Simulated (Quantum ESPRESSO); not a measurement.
# CoRh2O4: spin-resolved density of states, part 2 of 2

Where do the states of the two spins of CoRh2O4 lie?

Quantum ESPRESSO 7.5; PBE with U = 3.5 eV on Co d and U = 2 eV on Rh d (ortho-atomic projectors); plane waves with GBRV 1.5 PBE potentials, no spin-orbit coupling.

So far, absolute magnetization (μB): step 2 (the magnetic state) 5.78.

## Step 3: Projected density of states

Level of this step: PBE with U = 3.5 eV on Co d and U = 2 eV on Rh d (ortho-atomic projectors); plane waves with GBRV 1.5 PBE potentials, no spin-orbit coupling, projections on orthogonalised atomic orbitals (Quantum ESPRESSO).

The input, projwfc.in:

```
&PROJWFC
  prefix = 'pwscf'
  outdir = './tmp'
  filpdos = 'pdos'
  ngauss = 0
  degauss = 0.01
  DeltaE = 0.05
  Emin = 3.8
  Emax = 17.8
/
```

Started as:

```bash
$ OMP_NUM_THREADS=1 mpirun -n 4 projwfc.x -nk 4 -in projwfc.in > projwfc.out
```

The program printed:

```text
[banner, memory and clock lines left out]
Program PROJWFC v.7.5 starts

     [... lines left out ...]
     IMPORTANT: XC functional enforced from input :
     Exchange-correlation= PBE
                           (   1   4   3   4   0   0   0)
     Any further DFT definition will be discarded
     Please, verify this is what you really want

     G-vector sticks info

     Check: negative core charge=   -0.000013

     negative rho (up, down):  1.166E-01 1.166E-01

     Gaussian broadening (read from input): ngauss,degauss=   0    0.010000

     Calling projwave ....

  Problem Sizes
  natomwfc =          106
  nbnd     =           96
  nkstot   =           32
  npwx     =         4477
  nkb      =          232

     Atomic states used for projection
     (read from pseudopotential files):

     state #   1: atom   1 (Co1), wfc  1 (l=0 m= 1)
     state #   2: atom   1 (Co1), wfc  2 (l=1 m= 1)
     state #   3: atom   1 (Co1), wfc  2 (l=1 m= 2)
     state #   4: atom   1 (Co1), wfc  2 (l=1 m= 3)
     state #   5: atom   1 (Co1), wfc  3 (l=2 m= 1)
     state #   6: atom   1 (Co1), wfc  3 (l=2 m= 2)
     state #   7: atom   1 (Co1), wfc  3 (l=2 m= 3)
     state #   8: atom   1 (Co1), wfc  3 (l=2 m= 4)
     state #   9: atom   1 (Co1), wfc  3 (l=2 m= 5)
     state #  10: atom   1 (Co1), wfc  4 (l=0 m= 1)
     state #  11: atom   1 (Co1), wfc  5 (l=1 m= 1)
     state #  12: atom   1 (Co1), wfc  5 (l=1 m= 2)
     state #  13: atom   1 (Co1), wfc  5 (l=1 m= 3)
     state #  14: atom   2 (Co2), wfc  1 (l=0 m= 1)
     state #  15: atom   2 (Co2), wfc  2 (l=1 m= 1)
     state #  16: atom   2 (Co2), wfc  2 (l=1 m= 2)
     state #  17: atom   2 (Co2), wfc  2 (l=1 m= 3)
     state #  18: atom   2 (Co2), wfc  3 (l=2 m= 1)
     state #  19: atom   2 (Co2), wfc  3 (l=2 m= 2)
     state #  20: atom   2 (Co2), wfc  3 (l=2 m= 3)
     state #  21: atom   2 (Co2), wfc  3 (l=2 m= 4)
     state #  22: atom   2 (Co2), wfc  3 (l=2 m= 5)
     state #  23: atom   2 (Co2), wfc  4 (l=0 m= 1)
     state #  24: atom   2 (Co2), wfc  5 (l=1 m= 1)
     state #  25: atom   2 (Co2), wfc  5 (l=1 m= 2)
     state #  26: atom   2 (Co2), wfc  5 (l=1 m= 3)
     state #  27: atom   3 (Rh ), wfc  1 (l=1 m= 1)
     state #  28: atom   3 (Rh ), wfc  1 (l=1 m= 2)
     state #  29: atom   3 (Rh ), wfc  1 (l=1 m= 3)
     state #  30: atom   3 (Rh ), wfc  2 (l=2 m= 1)
     state #  31: atom   3 (Rh ), wfc  2 (l=2 m= 2)
     state #  32: atom   3 (Rh ), wfc  2 (l=2 m= 3)
     state #  33: atom   3 (Rh ), wfc  2 (l=2 m= 4)
     state #  34: atom   3 (Rh ), wfc  2 (l=2 m= 5)
     state #  35: atom   3 (Rh ), wfc  3 (l=0 m= 1)
     state #  36: atom   3 (Rh ), wfc  4 (l=1 m= 1)
     state #  37: atom   3 (Rh ), wfc  4 (l=1 m= 2)
     state #  38: atom   3 (Rh ), wfc  4 (l=1 m= 3)
     state #  39: atom   4 (Rh ), wfc  1 (l=1 m= 1)
     state #  40: atom   4 (Rh ), wfc  1 (l=1 m= 2)
     state #  41: atom   4 (Rh ), wfc  1 (l=1 m= 3)
     state #  42: atom   4 (Rh ), wfc  2 (l=2 m= 1)
     state #  43: atom   4 (Rh ), wfc  2 (l=2 m= 2)
     state #  44: atom   4 (Rh ), wfc  2 (l=2 m= 3)
     state #  45: atom   4 (Rh ), wfc  2 (l=2 m= 4)
     state #  46: atom   4 (Rh ), wfc  2 (l=2 m= 5)
     state #  47: atom   4 (Rh ), wfc  3 (l=0 m= 1)
     state #  48: atom   4 (Rh ), wfc  4 (l=1 m= 1)
     state #  49: atom   4 (Rh ), wfc  4 (l=1 m= 2)
     state #  50: atom   4 (Rh ), wfc  4 (l=1 m= 3)
[...]
state #  59: atom   5 (Rh ), wfc  3 (l=0 m= 1)
     state #  60: atom   5 (Rh ), wfc  4 (l=1 m= 1)
     state #  61: atom   5 (Rh ), wfc  4 (l=1 m= 2)
     state #  62: atom   5 (Rh ), wfc  4 (l=1 m= 3)
     state #  63: atom   6 (Rh ), wfc  1 (l=1 m= 1)
     state #  64: atom   6 (Rh ), wfc  1 (l=1 m= 2)
     state #  65: atom   6 (Rh ), wfc  1 (l=1 m= 3)
     state #  66: atom   6 (Rh ), wfc  2 (l=2 m= 1)
     state #  67: atom   6 (Rh ), wfc  2 (l=2 m= 2)
     state #  68: atom   6 (Rh ), wfc  2 (l=2 m= 3)
     state #  69: atom   6 (Rh ), wfc  2 (l=2 m= 4)
     state #  70: atom   6 (Rh ), wfc  2 (l=2 m= 5)
     state #  71: atom   6 (Rh ), wfc  3 (l=0 m= 1)
     state #  72: atom   6 (Rh ), wfc  4 (l=1 m= 1)
     state #  73: atom   6 (Rh ), wfc  4 (l=1 m= 2)
     state #  74: atom   6 (Rh ), wfc  4 (l=1 m= 3)
     state #  75: atom   7 (O  ), wfc  1 (l=0 m= 1)
     state #  76: atom   7 (O  ), wfc  2 (l=1 m= 1)
     state #  77: atom   7 (O  ), wfc  2 (l=1 m= 2)
     state #  78: atom   7 (O  ), wfc  2 (l=1 m= 3)
     state #  79: atom   8 (O  ), wfc  1 (l=0 m= 1)
     state #  80: atom   8 (O  ), wfc  2 (l=1 m= 1)
     state #  81: atom   8 (O  ), wfc  2 (l=1 m= 2)
     state #  82: atom   8 (O  ), wfc  2 (l=1 m= 3)
     state #  83: atom   9 (O  ), wfc  1 (l=0 m= 1)
     state #  84: atom   9 (O  ), wfc  2 (l=1 m= 1)
     state #  85: atom   9 (O  ), wfc  2 (l=1 m= 2)
     state #  86: atom   9 (O  ), wfc  2 (l=1 m= 3)
     state #  87: atom  10 (O  ), wfc  1 (l=0 m= 1)
     state #  88: atom  10 (O  ), wfc  2 (l=1 m= 1)
     state #  89: atom  10 (O  ), wfc  2 (l=1 m= 2)
     state #  90: atom  10 (O  ), wfc  2 (l=1 m= 3)
     state #  91: atom  11 (O  ), wfc  1 (l=0 m= 1)
     state #  92: atom  11 (O  ), wfc  2 (l=1 m= 1)
     state #  93: atom  11 (O  ), wfc  2 (l=1 m= 2)
     state #  94: atom  11 (O  ), wfc  2 (l=1 m= 3)
     state #  95: atom  12 (O  ), wfc  1 (l=0 m= 1)
     state #  96: atom  12 (O  ), wfc  2 (l=1 m= 1)
     state #  97: atom  12 (O  ), wfc  2 (l=1 m= 2)
     state #  98: atom  12 (O  ), wfc  2 (l=1 m= 3)
     state #  99: atom  13 (O  ), wfc  1 (l=0 m= 1)
     state # 100: atom  13 (O  ), wfc  2 (l=1 m= 1)
     state # 101: atom  13 (O  ), wfc  2 (l=1 m= 2)
     state # 102: atom  13 (O  ), wfc  2 (l=1 m= 3)
     state # 103: atom  14 (O  ), wfc  1 (l=0 m= 1)
     state # 104: atom  14 (O  ), wfc  2 (l=1 m= 1)
     state # 105: atom  14 (O  ), wfc  2 (l=1 m= 2)
     state # 106: atom  14 (O  ), wfc  2 (l=1 m= 3)

 [... projections of the bands left out ...]

Lowdin Charges:

     Atom #   1: total charge =  16.4441, s =  2.3724, p =  6.8212, d =  7.2506,
                 spin up      =   9.5848, s =  1.1959,
                 spin up      =   9.5848, p =  3.4510, pz=  1.1503, px=  1.1503, py=  1.1503,
                 spin up      =   9.5848, d =  4.9379, dz2=  0.9926, dxz=  0.9842, dyz=  0.9842, dx2-y2=  0.9926, dxy=  0.9842,
                 spin down    =   6.8593, s =  1.1765,
                 spin down    =   6.8593, p =  3.3702, pz=  1.1234, px=  1.1234, py=  1.1234,
                 spin down    =   6.8593, d =  2.3126, dz2=  0.9804, dxz=  0.1173, dyz=  0.1173, dx2-y2=  0.9804, dxy=  0.1173,
                 polarization =   2.7255, s =  0.0194, p =  0.0808, d =  2.6253,
     Atom #   2: total charge =  16.4441, s =  2.3724, p =  6.8212, d =  7.2506,
                 spin up      =   6.8593, s =  1.1765,
                 spin up      =   6.8593, p =  3.3702, pz=  1.1234, px=  1.1234, py=  1.1234,
                 spin up      =   6.8593, d =  2.3126, dz2=  0.9804, dxz=  0.1173, dyz=  0.1173, dx2-y2=  0.9804, dxy=  0.1173,
                 spin down    =   9.5848, s =  1.1959,
                 spin down    =   9.5848, p =  3.4510, pz=  1.1503, px=  1.1503, py=  1.1503,
                 spin down    =   9.5848, d =  4.9379, dz2=  0.9926, dxz=  0.9842, dyz=  0.9842, dx2-y2=  0.9926, dxy=  0.9842,
                 polarization =  -2.7255, s = -0.0194, p = -0.0808, d = -2.6253,
     Atom #   3: total charge =  14.6701, s =  0.3160, p =  6.8189, d =  7.5352,
                 spin up      =   7.3351, s =  0.1580,
                 spin up      =   7.3351, p =  3.4095, pz=  1.1365, px=  1.1365, py=  1.1365,
                 spin up      =   7.3351, d =  3.7676, dz2=  0.4037, dxz=  0.9867, dyz=  0.9867, dx2-y2=  0.4037, dxy=  0.9867,
                 spin down    =   7.3350, s =  0.1580,
                 spin down    =   7.3350, p =  3.4094, pz=  1.1365, px=  1.1365, py=  1.1365,
                 spin down    =   7.3350, d =  3.7676, dz2=  0.4037, dxz=  0.9867, dyz=  0.9867, dx2-y2=  0.4037, dxy=  0.9867,
                 polarization =   0.0000, s =  0.0000, p =  0.0000, d =  0.0000,
     Atom #   4: total charge =  14.6701, s =  0.3160, p =  6.8189, d =  7.5352,
                 spin up      =   7.3351, s =  0.1580,
                 spin up      =   7.3351, p =  3.4095, pz=  1.1365, px=  1.1365, py=  1.1365,
                 spin up      =   7.3351, d =  3.7676, dz2=  0.4037, dxz=  0.9867, dyz=  0.9867, dx2-y2=  0.4037, dxy=  0.9867,
                 spin down    =   7.3350, s =  0.1580,
                 spin down    =   7.3350, p =  3.4094, pz=  1.1365, px=  1.1365, py=  1.1365,
                 spin down    =   7.3350, d =  3.7676, dz2=  0.4037, dxz=  0.9867, dyz=  0.9867, dx2-y2=  0.4037, dxy=  0.9867,
                 polarization =   0.0000, s =  0.0000, p =  0.0000, d =  0.0000,
     Atom #   5: total charge =  14.6701, s =  0.3160, p =  6.8189, d =  7.5352,
                 spin up      =   7.3351, s =  0.1580,
                 spin up      =   7.3351, p =  3.4095, pz=  1.1365, px=  1.1365, py=  1.1365,
                 spin up      =   7.3351, d =  3.7676, dz2=  0.4037, dxz=  0.9867, dyz=  0.9867, dx2-y2=  0.4037, dxy=  0.9867,
                 spin down    =   7.3350, s =  0.1580,
                 spin down    =   7.3350, p =  3.4094, pz=  1.1365, px=  1.1365, py=  1.1365,
                 spin down    =   7.3350, d =  3.7676, dz2=  0.4037, dxz=  0.9867, dyz=  0.9867, dx2-y2=  0.4037, dxy=  0.9867,
                 polarization =   0.0000, s =  0.0000, p =  0.0000, d =  0.0000,
     Atom #   6: total charge =  14.6701, s =  0.3160, p =  6.8189, d =  7.5352,
                 spin up      =   7.3351, s =  0.1580,
                 spin up      =   7.3351, p =  3.4095, pz=  1.1365, px=  1.1365, py=  1.1365,
                 spin up      =   7.3351, d =  3.7676, dz2=  0.4037, dxz=  0.9867, dyz=  0.9867, dx2-y2=  0.4037, dxy=  0.9867,
                 spin down    =   7.3350, s =  0.1580,
                 spin down    =   7.3350, p =  3.4094, pz=  1.1365, px=  1.1365, py=  1.1365,
                 spin down    =   7.3350, d =  3.7676, dz2=  0.4037, dxz=  0.9867, dyz=  0.9867, dx2-y2=  0.4037, dxy=  0.9867,
                 polarization =   0.0000, s =  0.0000, p =  0.0000, d =  0.0000,
     Atom #   7: total charge =   6.2829, s =  1.5847, p =  4.6982, d =  0.0000,
                 spin up      =   3.1245, s =  0.7894,
                 spin up      =   3.1245, p =  2.3351, pz=  0.7784, px=  0.7784, py=  0.7784,
                 spin up      =   3.1245, d =  0.0000, dz2=  0.0000, dxz=  0.0000, dyz=  0.0000, dx2-y2=  0.0000, dxy=  0.0000,
                 spin down    =   3.1584, s =  0.7953,
                 spin down    =   3.1584, p =  2.3631, pz=  0.7877, px=  0.7877, py=  0.7877,
                 spin down    =   3.1584, d =  0.0000, dz2=  0.0000, d
```

Elapsed: 4.5 s, on 4 MPI ranks of Intel Xeon 6975P-C (Granite Rapids), shared host; peak memory 0.5 GiB.

The density of states has structure finer than the step of the table below, so its rows give means over 1 eV, whole bins alone (the curve runs from -9.00 to 5.05 eV). Peaks (eV: height): up -5.8: 10.7, -1.4: 11.1, -0.9: 8.95, 2.5: 10.6; down -5.8: 10.7, -1.4: 11.1, -0.9: 8.95, 2.5: 10.6; Co1 d up -6.8: 1.36, -6.0: 0.944, -4.2: 1.67, -3.5: 1.73; Co1 d down -2.1: 1.97, -1.6: 1.04, 1.7: 2.49, 2.9: 2.84; Co2 d up -2.1: 1.98, -1.6: 1.04, 1.7: 2.49, 2.9: 2.84.

Gaussian broadening of 0.136 eV on the SCF mesh. Table of density of states by energy, zero at the Fermi level; means over each step; 7 of 10 lines; values in states/eV/cell:

| energy (eV) | up | down | Co1 d up | Co1 d down | Co2 d up | Co2 d down | Rh3 d up |
| --- | --- | --- | --- | --- | --- | --- | --- |
| -8 | 0.985 | 0.985 | 0.0813 | 0.00312 | 0.00312 | 0.0813 | 0.0709 |
| -7 | 6.38 | 6.38 | 0.816 | 0.0571 | 0.0571 | 0.816 | 0.384 |
| -6 | 7.49 | 7.49 | 0.773 | 0.111 | 0.111 | 0.773 | 0.499 |
| -5 | 5.31 | 5.31 | 0.578 | 0.149 | 0.149 | 0.578 | 0.245 |
| -4 | 5.29 | 5.29 | 1.48 | 0.0979 | 0.0979 | 1.48 | 0.217 |
| -3 | 4.31 | 4.31 | 0.916 | 0.309 | 0.309 | 0.916 | 0.281 |
| -2 | 5.76 | 5.76 | 0.109 | 1.17 | 1.17 | 0.109 | 0.792 |
| -1 | 7.42 | 7.41 | 0.149 | 0.399 | 0.399 | 0.149 | 1.19 |
| 0 | 0.0178 | 0.0178 | 5.3e-4 | 6.8e-4 | 6.8e-4 | 5.3e-4 | 0.00234 |
| 1 | 0.861 | 0.861 | 0.00259 | 0.207 | 0.207 | 0.00259 | 0.0924 |
| 2 | 6.14 | 6.14 | 0.0232 | 1.19 | 1.19 | 0.0232 | 0.716 |
| 3 | 4.07 | 4.07 | 0.00823 | 1.16 | 1.16 | 0.00824 | 0.360 |
| 4 | 0.209 | 0.209 | 3.0e-5 | 7.7e-4 | 7.7e-4 | 3.0e-5 | 0.00229 |

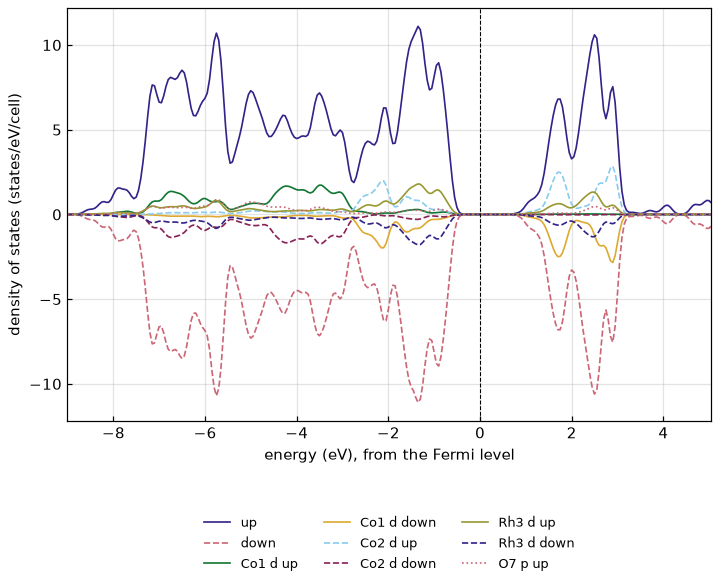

Density of states against energy. Down spins are drawn negative.

## Step 4: Summary of results

| Item | Value |
| --- | --- |
| state | antiferromagnetic |
| largest moment in a sphere | 2.44 μB |

Distinct peaks of the density of states (up) stand at -6.50, -5.75, -1.35, -0.90 and 2.50 eV; the one at -1.35 eV is strongest. These are Kohn–Sham states without spin–orbit coupling, on the mesh of the self-consistent run. The moments are opposed on like sites, so the totals of the two spins are equal and the projections on single atoms show the splitting.

[Logs and program files are shortened in this print: banners, set-up blocks, solver, clock and traceback lines can be left out without a mark of their own.]

[Logs are printed without paths, hosts, clocks, repeated set-up lines and the standing remarks that a program may print on its own settings, such as how far it seeks lower states.]

[Hosts, paths, dates, database ids (printed as entryN), source tags and the programs' standing remarks are cut or masked in the printed files.]

[Where a cell is said to come from a database of computed structures, the database is the Materials Project.]
